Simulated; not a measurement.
# The crystal structure of LuTe

LuTe in the tetragonal space group P4/nmm, a = 4.082 Å and c = 6.246 Å. This is the relaxed structure, by PBEsol.

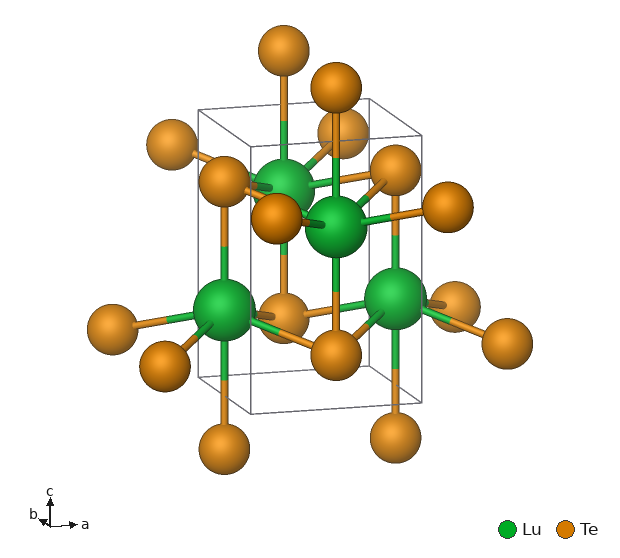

The frame is the conventional cell. Atoms beyond the cell are drawn where they complete the neighbours of those inside.

Each Lu has six Te neighbours, five at 2.98–3.00 Å and one at 3.25 Å. Each Te is bound to six Lu. The bonds link all atoms into one three-dimensional net.

With 2 formula units in a cell of 104.1 Å³ the density is 9.66 g/cm³.

Measured cost: 23 s on 4 threads of Arm Neoverse V2, shared host (cell relaxation, PBEsol, LuTe, 4 atoms, k-mesh 10×10×8, cutoff 420 eV).
